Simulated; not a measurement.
# CaZn: the cost of one run

Computed with an electronic-structure code (DFT PBEsol, scalar-relativistic, plane waves, PAW, unless a step's input says otherwise).

### Step 1. The starting structure

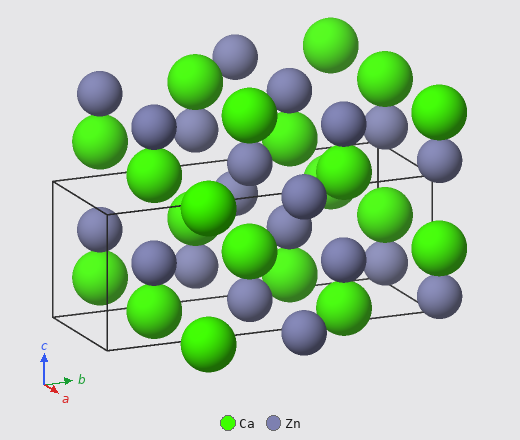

Start, viewed slightly off an axis; calcium green, zinc blue. 2×1×2 cells are drawn. The cell drawn here is the conventional one.

Coordinates:

```cif
data_structure
_symmetry_space_group_name_H-M 'Cmcm'
_symmetry_Int_Tables_number 63
_cell_length_a 4.2033
_cell_length_b 11.2010
_cell_length_c 4.4503
_cell_angle_alpha 90.000
_cell_angle_beta 90.000
_cell_angle_gamma 90.000
_cell_volume 209.52
loop_
_atom_site_label
_atom_site_type_symbol
_atom_site_symmetry_multiplicity
_atom_site_Wyckoff_symbol
_atom_site_fract_x
_atom_site_fract_y
_atom_site_fract_z
_atom_site_occupancy
Ca1 Ca 4 c 0.00000 0.85473 0.75000 1
Zn1 Zn 4 c 0.00000 0.56088 0.75000 1
```

The structure comes from the Materials Project (structure only).

### Step 2. Another functional, on a distorted cell: LDA

The change: strain xx, yy, zz, yz, xz, xy = +0.1, +0.1, +0.1, +0.0, +0.0, +0.0 %.

input.yaml reads:

```yaml
crystal:
  lattice:
    - [2.1043277464, -5.6076920316, 0.0]
    - [2.1043277464, 5.6076920316, 0.0]
    - [0.0, 0.0, 4.4559797327]
  atoms:
    - { symbol: Ca, position: [0.14526957, 0.85473043, 0.75] }
    - { symbol: Ca, position: [0.85473043, 0.14526957, 0.25] }
    - { symbol: Zn, position: [0.43912202, 0.56087798, 0.75] }
    - { symbol: Zn, position: [0.56087798, 0.43912202, 0.25] }
basis:
  ecutwfc: 420
kpoints:
  mp_grid: { grid: [10, 10, 10] }
hamiltonian:
  xc: lda
scf:
  occupations: { method: gaussian, width: 0.1 }
output:
  forces: true
  stress: true
  eigenvalues: true
```

**Question.** How long does this run take on 1 thread of an Arm CPU, shared host, and how much memory does it need?

About 36 s, with a peak of 0.59 GiB.
